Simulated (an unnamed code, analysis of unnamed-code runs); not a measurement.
# A defect in a sheet: As_Se (site 1) in monolayer As2Se3, part 2 of 3

We look for the structure, spin, formation energy and gap states of neutral As_Se (site 1) in monolayer As2Se3. Model: a cell of 30 host atoms with 1 Se taken out and 1 As put in.

unnamed code; plane-wave PAW DFT, PBE; supercells relaxed in a periodic cell with vacuum, the primitive cell and the final single points with the Coulomb interaction cut along the normal.

So far. Step 4 (Band edges against the vacuum level): The band edges were searched for over the zone, on the density of this mesh. The valence top lies 5.50 eV and the conduction bottom 3.71 eV below the vacuum level: a gap of 1.79 eV.

### 5. Relaxing the neutral defect

Level of this step: plane-wave PAW DFT, PBE, fully periodic cell with vacuum; relaxation of a defect in a monolayer at fixed charge, a uniform background where charged (unnamed code).

Atoms start from random displacements, so no symmetry is imposed. The relaxation runs in a plain periodic cell, 17 Å high against 33 Å with the cut-off, with 14 Å between the perfect sheet and its image; that is cheaper, but a defect with a dipole feels the field of its images there. The electron count is odd, and the moment is held at 1 μB.

q0_M1.relax/input.yaml reads:

```yaml
crystal:
  lattice:
    - [13.64701496, 0.05641814, 0.0]
    - [-0.04823144, 12.05862806, 0.0]
    - [0.0, 0.0, 17.0]
  atoms:
    - { symbol: As, position: [0.00093219, 0.00063321, 0.46089853] }
    - { symbol: As, position: [0.16759886, 0.50063321, 0.53910147] }
    - { symbol: As, position: [0.16758966, 0.7809531, 0.53903403] }
    - { symbol: As, position: [0.000923, 0.2809531, 0.46096597] }
    - { symbol: Se, position: [0.11715044, 0.859319, 0.41504763] }
    - { symbol: Se, position: [0.2838171, 0.359319, 0.58495237] }
    - { symbol: Se, position: [0.28380216, 0.92224866, 0.58486873] }
    - { symbol: Se, position: [0.11713549, 0.42224866, 0.41513127] }
    - { symbol: Se, position: [0.10492972, 0.14075277, 0.52445878] }
    - { symbol: Se, position: [0.27159638, 0.64075277, 0.47554122] }
    - { symbol: As, position: [0.33426553, 0.00063321, 0.46089853] }
    - { symbol: As, position: [0.50093219, 0.50063321, 0.53910147] }
    - { symbol: As, position: [0.500923, 0.7809531, 0.53903403] }
    - { symbol: As, position: [0.33425633, 0.2809531, 0.46096597] }
    - { symbol: Se, position: [0.45048377, 0.859319, 0.41504763] }
    - { symbol: Se, position: [0.61715044, 0.359319, 0.58495237] }
    - { symbol: Se, position: [0.61713549, 0.92224866, 0.58486873] }
    - { symbol: As, position: [0.45046882, 0.42224866, 0.41513127] }
    - { symbol: Se, position: [0.43826305, 0.14075277, 0.52445878] }
    - { symbol: Se, position: [0.60492972, 0.64075277, 0.47554122] }
    - { symbol: As, position: [0.66759886, 0.00063321, 0.46089853] }
    - { symbol: As, position: [0.83426553, 0.50063321, 0.53910147] }
    - { symbol: As, position: [0.83425633, 0.7809531, 0.53903403] }
    - { symbol: As, position: [0.66758966, 0.2809531, 0.46096597] }
    - { symbol: Se, position: [0.7838171, 0.859319, 0.41504763] }
    - { symbol: Se, position: [0.95048377, 0.359319, 0.58495237] }
    - { symbol: Se, position: [0.95046882, 0.92224866, 0.58486873] }
    - { symbol: Se, position: [0.78380216, 0.42224866, 0.41513127] }
    - { symbol: Se, position: [0.77159638, 0.14075277, 0.52445878] }
    - { symbol: Se, position: [0.93826305, 0.64075277, 0.47554122] }
basis:
  ecutwfc: 420
  xc_grid: 2
hamiltonian:
  xc: pbe
kpoints:
  mp_grid: { grid: [1, 1, 1] }
magnetization:
  spin_polarized: true
  initial_magnetization: 1
  spin_locking: { lock_magnetization: hard }
scf:
  occupations: { method: fixed }
  max_iter: 60
output:
  forces: true
relax:
  f_tol: 0.02
  max_steps: 80
  random_displacement: { amplitude: 0.08, seed: 8492 }
```

Run with:

```bash
> dft run input.yaml --threads 4 --pin off --max-ram 15073MiB --backend cpu --events-out ev --progress --plain --runs-dir out
```

Numbers of over 12 decimals in the logs are rounded to 6 here.

The log of the run:

```text
[...]
Crystal: 30 atoms, lattice volume = 2797.639 Å³
Basis set: ecut = 420 eV, 54729 PW (Γ), exchange–correlation on 192×162×240 points (8 copies of the dense FFT grid, shifted against one another)
Bands: 281, of which v1, the nominal top of the filled ones, is band 234 counted from 1 (233 counted from 0)
Symmetry: 1 space group operations
k-points: 1
[...]
Starting moments: Σ|m| = 1 μB on 30 of 30 sites
[...]
SCF iter   1: F=—  HF=-156107.059681 eV  |F-HF|=—  |Δ(HF+E_count)|=         —  Δρ=8.24e-3 (↑8.24e-3 ↓8.13e-3)  dr2=8.43e0  dr2_m=1.22e-1  M=1.000 μB ∫|m|=1.020 μB  β_m=0.30  ethr=1.81e-3  ⟨swp⟩=1.0  Hψ=2248  notcnv=0  defer=78
[...]
spin=Collinear: Resta preconditioning applied to the charge; magnetization (m = ρ↑ − ρ↓) channel mixes plain (no charge-response kernel on spin).
SCF iter   2: F=—  HF=-156105.684682 eV  |F-HF|=—  |Δ(HF+E_count)|=    1.37e0  Δρ=5.31e-3 (↑5.31e-3 ↓5.24e-3)  dr2=2.33e0  dr2_m=6.46e-2  M=1.000 μB ∫|m|=1.034 μB  β_m=0.43  ethr=1.80e-3  ⟨swp⟩=2.0  Hψ=598  notcnv=0  defer=88
[...]
SCF iter  12: F=-156105.424802 eV  HF=-156105.424802 eV  |F-HF|=6.02e-8  |Δ(HF+E_count)|=   5.17e-7  Δρ=1.28e-6 (↑9.27e-7 ↓1.28e-6)  dr2=1.51e-7  dr2_m=2.18e-8  M=1.000 μB ∫|m|=1.169 μB  ethr=9.40e-11  ⟨swp⟩=3.0  Hψ=1170  notcnv=0
SCF 1 converged in 12 iterations: F = -156105.424802 eV  dr2 = 1.51e-7
[...]
relax step   1: F+E_penalty+E_count = -156105.42480190 eV  Δ(F+E_penalty+E_count) = +0.000e0 eV  max|allowed force component| = 1.615e0 eV/Å  Δτ_max = 0.0000 Å  (12 SCF iters, dr2 threshold 1.00e-5 eV, accepted)
[...]
relax step   2: F+E_penalty+E_count = -156106.00927488 eV  Δ(F+E_penalty+E_count) = -5.845e-1 eV  max|allowed force component| = 5.802e-1 eV/Å  Δτ_max = 0.1933 Å  (9 SCF iters, dr2 threshold 1.00e-4 eV, accepted)
relax step   3: F+E_penalty+E_count = -156106.29082172 eV  Δ(F+E_penalty+E_count) = -2.815e-1 eV  max|allowed force component| = 1.465e-1 eV/Å  Δτ_max = 0.2000 Å  (10 SCF iters, dr2 threshold 2.10e-5 eV, accepted)
relax step   4: F+E_penalty+E_count = -156106.30798490 eV  Δ(F+E_penalty+E_count) = -1.716e-2 eV  max|allowed force component| = 1.178e-1 eV/Å  Δτ_max = 0.1143 Å  (10 SCF iters, dr2 threshold 1.37e-6 eV, accepted)
relax step   5: F+E_penalty+E_count = -156106.32595373 eV  Δ(F+E_penalty+E_count) = -1.797e-2 eV  max|allowed force component| = 2.743e-2 eV/Å  Δτ_max = 0.0714 Å  (9 SCF iters, dr2 threshold 8.85e-7 eV, accepted)
[...]
relax step   6: F+E_penalty+E_count = -156106.32723177 eV  Δ(F+E_penalty+E_count) = -1.278e-3 eV  max|allowed force component| = 1.590e-2 eV/Å  Δτ_max = 0.0229 Å  (10 SCF iters, accepted)
SCF converged after 10 iterations
Stability checked in part: among states of this total moment the steps that led to this state did not find it unstable. No probe was made; neither looks for a lower state of another moment (fixed_total_moment; see scf.lower_state_search)
Magnetization: 1.0000 μB (234.0000 up, 233.0000 down)
Absolute magnetization: 1.1572 μB (∫|ρ↑−ρ↓|, with the PAW one-centre terms)
[...]
Per-site moments (μB) at R_I (Å): [(0.000377354, 0.992767), (-0.000801167, 0.994654), (0.00932587, 0.994090), [... 27 left out ...]
Free energy (F): -156106.327232 eV
[...]
Internal energy: -156106.327232 eV  (E = F + TS)
E sigma→0 (E₀):  -156106.327232 eV
Fermi energy:    -2.025336 (↑ -2.025336, ↓ -2.060775) eV
[...]
--- Forces (eV/Å), atoms counted from 1 ---
  atom   1  As     0.00340479     0.00391483    -0.00585793
  atom   2  As    -0.00710847    -0.00385516     0.00350483
  atom   3  As     0.00495861    -0.00174901    -0.00368177
  atom   4  As    -0.00422838     0.00481931    -0.00209172
  atom   5  Se     0.00048801    -0.00079033    -0.00252583
  atom   6  Se     0.00647500    -0.00985078    -0.00592371
  atom   7  Se    -0.00277662    -0.00622695     0.00198111
  atom   8  Se    -0.00062886     0.00339764    -0.00033627
  atom   9  Se     0.00018589    -0.00699628     0.00466424
  atom  10  Se     0.00699960     0.00580277    -0.00611797
  atom  11  As     0.00482775    -0.00181667     0.00523638
  atom  12  As     0.00626519    -0.01198922    -0.01004937
  atom  13  As     0.00492105     0.00534503    -0.00014959
  atom  14  As    -0.00000375     0.00313594    -0.00571558
  atom  15  Se    -0.00190536     0.01228930    -0.00227857
  atom  16  Se     0.00208088     0.00432250    -0.00081642
  atom  17  Se    -0.00671078    -0.00813749     0.00020661
  atom  18  As    -0.00740536     0.00525030     0.01590082
  atom  19  Se    -0.00098287    -0.00615326    -0.00070915
  atom  20  Se     0.00617105     0.00476869     0.00448897
  atom  21  As    -0.00369423    -0.00321269     0.00535970
  atom  22  As    -0.00431231    -0.00094468    -0.00058473
  atom  23  As     0.00384175     0.00453584    -0.00396129
  atom  24  As    -0.00948510     0.00267305    -0.00042186
  atom  25  Se    -0.00761564     0.01046822    -0.00179716
  atom  26  Se    -0.00114137    -0.00612775    -0.00137199
  atom  27  Se    -0.00060771    -0.00455331     0.00955413
  atom  28  Se     0.00137384     0.00574679     0.00707358
  atom  29  Se     0.00467889    -0.00264155    -0.00317896
  atom  30  Se     0.00193456    -0.00142521    -0.00039458
  max |Σ_I F_I| component: 5.94e-6 eV/Å
--- Relaxed structure (6 steps of the walk, 6 accepted, 0 SCFs on fresh bases) ---
  F+E_penalty+E_count = -156106.32723177 eV   max|allowed force component| = 1.590e-2 eV/Å
  atoms:
    - { symbol: As, position: [0.003431, -0.000103, 0.457299] }
    - { symbol: As, position: [0.169903, 0.498466, 0.541466] }
    - { symbol: As, position: [0.168846, 0.781419, 0.539736] }
    - { symbol: As, position: [0.002697, 0.282184, 0.457295] }
    - { symbol: Se, position: [0.118129, 0.855497, 0.414525] }
    - { symbol: Se, position: [0.284115, 0.355564, 0.583773] }
    - { symbol: Se, position: [0.282232, 0.925212, 0.584242] }
    - { symbol: Se, position: [0.116561, 0.427278, 0.416029] }
    - { symbol: Se, position: [0.103291, 0.141396, 0.522538] }
    - { symbol: Se, position: [0.272313, 0.639287, 0.477496] }
    - { symbol: As, position: [0.336287, -0.001715, 0.459480] }
    - { symbol: As, position: [0.504379, 0.500844, 0.543294] }
    - { symbol: As, position: [0.504209, 0.782659, 0.543510] }
    - { symbol: As, position: [0.339625, 0.281233, 0.458817] }
    - { symbol: Se, position: [0.449420, 0.852285, 0.418030] }
    - { symbol: Se, position: [0.617691, 0.356628, 0.587544] }
    - { symbol: Se, position: [0.616415, 0.931048, 0.583405] }
    - { symbol: As, position: [0.464287, 0.419471, 0.415576] }
    - { symbol: Se, position: [0.440440, 0.139318, 0.521656] }
    - { symbol: Se, position: [0.606182, 0.642786, 0.479253] }
    - { symbol: As, position: [0.667938, 0.000262, 0.457212] }
    - { symbol: As, position: [0.835209, 0.501505, 0.540565] }
    - { symbol: As, position: [0.835558, 0.782649, 0.540033] }
    - { symbol: As, position: [0.666471, 0.285180, 0.460982] }
    - { symbol: Se, position: [0.782712, 0.855822, 0.415307] }
    - { symbol: Se, position: [0.947923, 0.354875, 0.581909] }
    - { symbol: Se, position: [0.950878, 0.926891, 0.582119] }
    - { symbol: Se, position: [0.778879, 0.430050, 0.416125] }
    - { symbol: Se, position: [0.770247, 0.141312, 0.520659] }
    - { symbol: Se, position: [0.936895, 0.641642, 0.475527] }
```

Elapsed: 3.1 min, on 4 threads of Arm Neoverse V2, shared host; peak memory 4 GiB; 12 min of CPU time.

In the next tables energies count from the displaced start, and moves from the positions in the input.

Relaxation path:

```
step  energy less that of the first step (eV)  largest force component (eV/Å)
   1                                   0.0000                          1.6154
   2                                  -0.5845                          0.5802
   3                                  -0.8660                          0.1465
   4                                  -0.8832                          0.1178
   5                                  -0.9012                          0.0274
   6                                  -0.9024                          0.0159
```

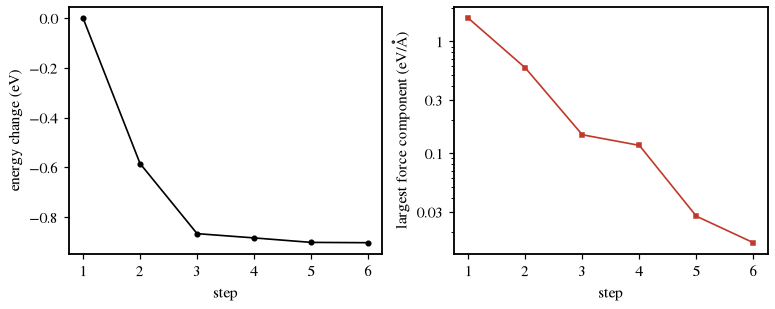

Energy and largest force along the relaxation.

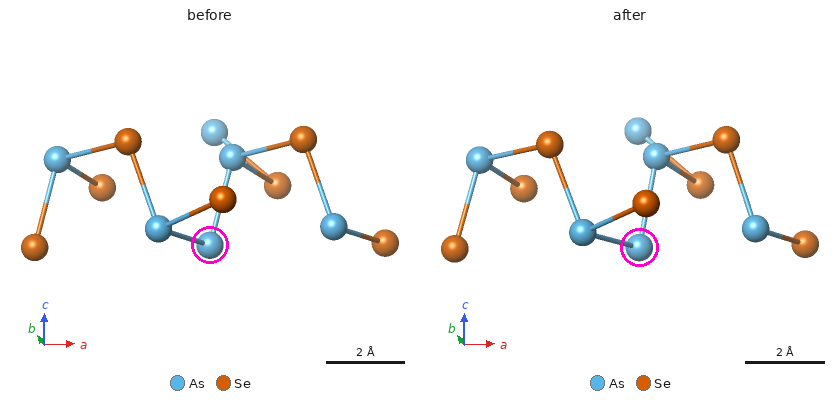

Before and after: the atoms that start within 5 Å of the centre. As18, which moves most, is ringed if it is among them.

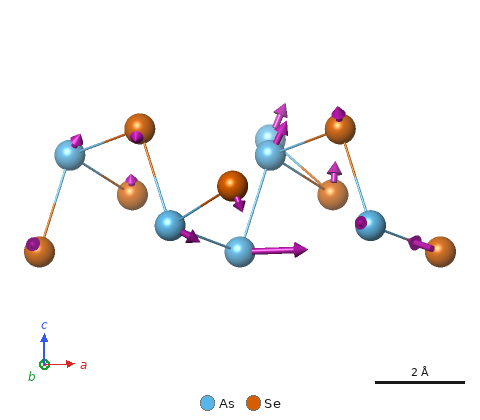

Displacements in the relaxation from the typed sites near the centre, exaggerated, the mean shift taken out; the longest in the cell stands for 0.18 Å.

The atoms that moved most (Å, from the sites as typed, ahead of the random displacement, the mean shift of all atoms taken out):

```
atom      dx      dy      dz  length
As18   0.177  -0.036   0.010   0.180
Se28  -0.080   0.091   0.019   0.122
Se17  -0.022   0.103  -0.022   0.108
Se15  -0.026  -0.088   0.053   0.106
Se26  -0.047  -0.057  -0.049   0.089
As13   0.033   0.018   0.079   0.087
As12   0.035   0.000   0.074   0.082
As14   0.061   0.001  -0.034   0.070
```

Final coordinates:

```xyz
30
Lattice="13.6470 0.0564 0.0000 -0.0482 12.0586 0.0000 0.0000 0.0000 17.0000" Properties=species:S:1:pos:R:3
As    0.0468   -0.0010    7.7741
As    2.2946    6.0204    9.2049
As    2.2666    9.4324    9.1755
As    0.0232    3.4029    7.7740
Se    1.5708   10.3228    7.0469
Se    3.8602    4.3036    9.9241
Se    3.8070   11.1727    9.9321
Se    1.5701    5.1590    7.0725
Se    1.4028    1.7109    8.8831
Se    3.6854    7.7243    8.1174
As    4.5894   -0.0017    7.8112
As    6.8591    6.0679    9.2360
As    6.8432    9.4662    9.2397
As    4.6213    3.4104    7.7999
Se    6.0921   10.3027    7.1065
Se    8.4124    4.3353    9.9882
Se    8.3673   11.2619    9.9179
As    6.3159    5.0844    7.0648
Se    6.0040    1.7048    8.8682
Se    8.2416    7.7853    8.1473
As    9.1154    0.0408    7.7726
As   11.3739    6.0946    9.1896
As   11.3651    9.4848    9.1806
As    9.0816    3.4765    7.8367
Se   10.6404   10.3642    7.0602
Se   12.9192    4.3328    9.8925
Se   12.9319   11.2307    9.8960
Se   10.6086    5.2298    7.0741
Se   10.5048    1.7475    8.8512
Se   12.7549    7.7902    8.0840
```

The atoms nearest to the centre after the run:

```
atom  distance (Å)
As18         0.192
As14         2.394
As12         2.487
As24         3.468
Se20         3.575
Se10         3.726
 Se6         3.744
Se16         3.798
```

With the common shift of the atoms taken out, the largest displacement is 0.18 Å, and the sheet with its defect is 0.05 Å thicker than the perfect one.

[end of part 2 of 3]

[Logs are printed without paths, hosts, clocks, repeated set-up lines and the standing remarks that a program may print on its own settings, such as how far it seeks lower states.]

[Hosts, paths, dates, database ids (printed as entryN), source tags and the programs' standing remarks are cut or masked in the printed files.]

[Maps of the electrostatic potential energy from the unnamed code leave out the sawtooth potential of an applied field or a dipole correction, so their vacuum need not be flat.]
